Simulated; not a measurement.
# AlNH₃ (quartet): one geometry, many settings at distance Al1–H4 along a hydrogen transfer = 1.804 Å

What do other methods and options give for AlNH₃ (quartet) at this geometry, and how long do they take?

Method: the settings change from run to run; program: unnamed code, Gaussian basis.

13 further runs of the same task are left out: 9 for a known fault of the program, 4 that didn't finish.

## 1. What is computed

The geometry derives from fragments relaxed apart (PBE0/def2-TZVP) and kept rigid, so it is no stationary point. A hydrogen atom is moved between rigid fragments.

5 atoms, charge 0, spin multiplicity 4.

Atoms are counted from 1 here; the program's logs count them from 0.

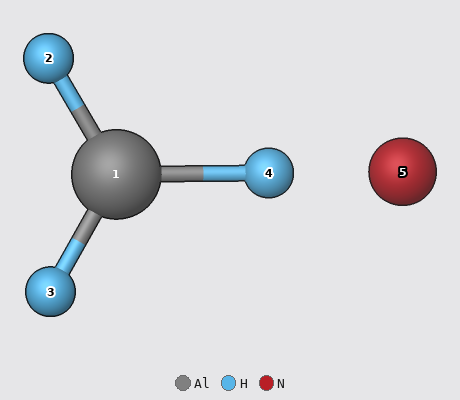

The geometry (aluminium grey, hydrogen blue, nitrogen red); atoms are numbered from 1 in the order of the file.

Coordinates:

```xyz
5

Al   -1.08417    0.00000    0.00000
H    -1.87709    1.37338    0.00000
H    -1.87709   -1.37338    0.00000
H     0.71983    0.00000    0.00000
N     2.30683    0.00000    0.00000
```

## 2. HF/cc-pVDZ

in.yaml

```yaml
crystal:
  periodic: [false, false, false]
  atoms:
    - {symbol: Al, position_ang: [-1.084171, 0.000000, 0.000000]}
    - {symbol: H, position_ang: [-1.877095, 1.373384, 0.000000]}
    - {symbol: H, position_ang: [-1.877095, -1.373384, 0.000000]}
    - {symbol: H, position_ang: [0.719829, 0.000000, 0.000000]}
    - {symbol: N, position_ang: [2.306829, 0.000000, 0.000000]}
basis:
  gaussian: {orbitals: cc-pVDZ, point_charges: [{charge: 0.50, position_ang: [7.134, 0.537, 0.146]}]}
magnetization: {spin_polarized: false, initial_magnetization: 3}
hamiltonian: {xc: hf}
output: {orbitals: {seedname: orbitals}}
```

Started as:

```
> dft run in.yaml --threads 1 --pin off --events-out ev --progress --plain --max-ram 2393MiB
```

The program printed:

```text
Functional definition: HF
  name "HF"
  cite "Fock, Z. Phys. 61, 126 (1930) doi:10.1007/BF01340294"
  parent pbe
  exchange = exact_x
  correlation = 0
448 factors; integrals over basis functions are off by at most 1.5e-3 eV
mean field evaluation 1: about -8106.5649 eV, gradient 1.0e1 eV
mean field evaluation 2: about -8106.5880 eV, gradient 1.0e1 eV
mean field evaluation 4: about -8108.2547 eV, gradient 2.4e0 eV
mean field evaluation 8: about -8108.3922 eV, gradient 5.7e-1 eV
mean field evaluation 16: about -8074.5455 eV, gradient 4.4e1 eV
mean field -8108.39482364 eV, -297.9780137015 hartree, gradient 7.4e-5 eV, S^2 3.750000; 0 other end points of the search recorded, 0 dependent functions left out
reference -8108.39482364 eV, -297.9780137015 hartree; 13, 10 occupied and 34, 37 virtual orbitals, 448 factors
Total energy: -8108.39482364 eV, -297.9780137015 hartree
```

Run time: 0.24 s. Hardware: 1 thread of Arm Neoverse V2, shared host.

## 3. BCCD(T) on ROHF/cc-pVDZ

Edit in.yaml of step 2 so:

```diff
@@ -9,5 +9,4 @@
 basis:
-  gaussian: {orbitals: cc-pVDZ, point_charges: [{charge: 0.50, position_ang: [7.134, 0.537, 0.146]}]}
+  gaussian: {orbitals: cc-pVDZ, point_charges: [{charge: -0.50, position_ang: [5.352, 0.682, -0.771]}]}
 magnetization: {spin_polarized: false, initial_magnetization: 3}
-hamiltonian: {xc: hf}
-output: {orbitals: {seedname: orbitals}}
+correlation: {method: bccd_t, electrons: outside_noble_gas, diis_vectors: 2}
```

Launched as before.

The program printed, shortened:

```text
Functional definition: HF
  name "HF"
  cite "Fock, Z. Phys. 61, 126 (1930) doi:10.1007/BF01340294"
  parent pbe
[...]
448 factors; integrals over basis functions are off by at most 1.5e-3 eV
[...]
mean field -8108.32608602 eV, -297.9754876403 hartree, gradient 2.3e-6 eV, S^2 3.750000; 0 other end points of the search recorded, 0 dependent functions left out
[...]
6 core orbitals not correlated: weight in the atoms' cores, before any rotation towards them, 1.000 or more for the frozen orbitals, at most 0.000 for the correlated occupied ones
reference -8108.32608602 eV, -297.9754876403 hartree; 7, 4 occupied and 34, 37 virtual orbitals, 448 factors
second order -4.30576971 eV of doubles, -0.08356798 eV of singles
cycle   1  -5.25223547 eV  change   -8.6e-1 eV  update   6.8e-2
[...]
cycle  15  -5.55297360 eV  change    1.8e-6 eV  update   1.2e-5
perturbative correction -0.08472836 eV, -0.0031137099 hartree
Total energy: -8113.96378798 eV, -298.1826693662 hartree
```

It took 1.3 s on 1 thread of Arm Neoverse V2, shared host.

From the report: correlation -5.6377 eV; largest double amplitude 0.05.

## 4. CASSCF(3,4)/6-31G*

Edit in.yaml of step 3 so:

```diff
@@ -9,4 +9,5 @@
 basis:
-  gaussian: {orbitals: cc-pVDZ, point_charges: [{charge: -0.50, position_ang: [5.352, 0.682, -0.771]}]}
+  gaussian: {orbitals: "6-31G*"}
 magnetization: {spin_polarized: false, initial_magnetization: 3}
-correlation: {method: bccd_t, electrons: outside_noble_gas, diis_vectors: 2}
+correlation: {active_space: {window: {electrons: 3, orbitals: 4}, states: [{multiplicity: 4, weights: [1, 0.5, 0.5, 1]}]}}
+scf: {lower_state_search: light}
```

Same command.

The program printed, shortened:

```text
Functional definition: HF
  name "HF"
  cite "Fock, Z. Phys. 61, 126 (1930) doi:10.1007/BF01340294"
  parent pbe
[...]
694 factors; integrals over basis functions are off by at most 1.8e-7 eV
[...]
mean field -8107.77409352 eV, -297.9552022900 hartree, gradient 2.6e-6 eV, S^2 3.750000; 0 other end points of the search recorded, 0 dependent functions left out
reference -8107.77409352 eV, -297.9552022900 hartree; 13, 10 occupied and 27, 30 virtual orbitals, 694 factors
state -8105.76526093 eV, -297.8813790541 hartree
state -8102.88937417 eV, -297.7756921649 hartree
state -8099.37522171 eV, -297.6465494441 hartree
state -8099.35324803 eV, -297.6457419264 hartree
an earlier search ended where averaged states of different weights were degenerate, so these states were given the mean of their weights and the orbitals were optimised with it; in the result, neighbours among these states lie up to 2.2e-2 eV apart
Total energy: -8102.08543344 eV, -297.7461478881 hartree
```

It took 1.2 s on 1 thread of Arm Neoverse V2, shared host.

From the report: 4 determinants; active occupations (of the averaged states) 0.83, 0.75, 0.75, 0.67.

## 5. CCSD(T) on UHF/cc-pVDZ

in.yaml

```yaml
crystal:
  periodic: [false, false, false]
  atoms:
    - {symbol: Al, position_ang: [-1.084171, 0.000000, 0.000000]}
    - {symbol: H, position_ang: [-1.877095, 1.373384, 0.000000]}
    - {symbol: H, position_ang: [-1.877095, -1.373384, 0.000000]}
    - {symbol: H, position_ang: [0.719829, 0.000000, 0.000000]}
    - {symbol: N, position_ang: [2.306829, 0.000000, 0.000000]}
basis:
  gaussian: {orbitals: cc-pVDZ}
magnetization: {spin_polarized: true, initial_magnetization: 3}
correlation: {method: ccsd_t, electrons: valence}
```

Same command.

The program printed, shortened:

```text
Functional definition: HF
  name "HF"
  cite "Fock, Z. Phys. 61, 126 (1930) doi:10.1007/BF01340294"
  parent pbe
[...]
448 factors; integrals over basis functions are off by at most 2.0e-3 eV
[...]
mean field -8108.53890363 eV, -297.9833085433 hartree, gradient 9.7e-6 eV, S^2 3.781404; 1 other end points of the search recorded, 0 dependent functions left out
determinant -8108.53890363 eV, -297.9833085433 hartree, with singles and doubles -8113.93129874 eV, -298.1814754085 hartree
determinant -8105.12413424 eV, -297.8578180830 hartree, with singles and doubles -8110.62419681 eV, -298.0599416543 hartree
6 core orbitals not correlated: weight in the atoms' cores, before any rotation towards them, 1.000 or more for the frozen orbitals, at most 0.000 for the correlated occupied ones
reference -8108.53890363 eV, -297.9833085433 hartree; 7, 4 occupied and 34, 37 virtual orbitals, 448 factors
second order -4.25712706 eV of doubles, -0.00000000 eV of singles
cycle   1  -5.39236821 eV  change    2.7e-5 eV  update   1.1e-3
[...]
cycle   8  -5.39343698 eV  change    1.6e-7 eV  update   2.3e-6
perturbative correction -0.07902963 eV, -0.0029042853 hartree
Total energy: -8114.01137024 eV, -298.1844179817 hartree
```

Wall time 1.4 s (1 thread of Arm Neoverse V2, shared host).

From the report: ⟨S²⟩ of the determinant 3.781 (pure quartet: 3.75); correlation -5.4725 eV; T1 0.015; largest double amplitude 0.05.

## 6. All runs side by side

Where basis and cores are those of an earlier UCCSDT(Q)/cc-pVDZ run (-8114.0381 eV), and the state is the same kind, the miss against it is given.

| level | correlated | functions | energy (eV) | from UCCSDT(Q) (meV) | time |
| --- | --- | --- | --- | --- | --- |
| HF/cc-pVDZ (beside a point charge) |  | 47 | -8108.3948 |  | 0.24 s |
| BCCD(T) on ROHF/cc-pVDZ (beside a point charge) | outside noble gas | 47 | -8113.9638 |  | 1.3 s |
| CASSCF(3,4)/6-31G* (mean of several states) |  | 40 | -8102.0854 |  | 1.2 s |
| CCSD(T) on UHF/cc-pVDZ | valence | 47 | -8114.0114 | 26.7 | 1.4 s |

## 7. Summary of results

```
quantity                                       value
    runs                                           4
quickest  HF/cc-pVDZ (beside a point charge), 0.24 s
 slowest               CCSD(T) on UHF/cc-pVDZ, 1.4 s
```

In words: Total energies in different bases, with other cores or another treatment of relativity can't be set against each other. CCSD(T) on UHF/cc-pVDZ took 6 times as long as HF/cc-pVDZ (beside a point charge); the jobs differ in more than the method.
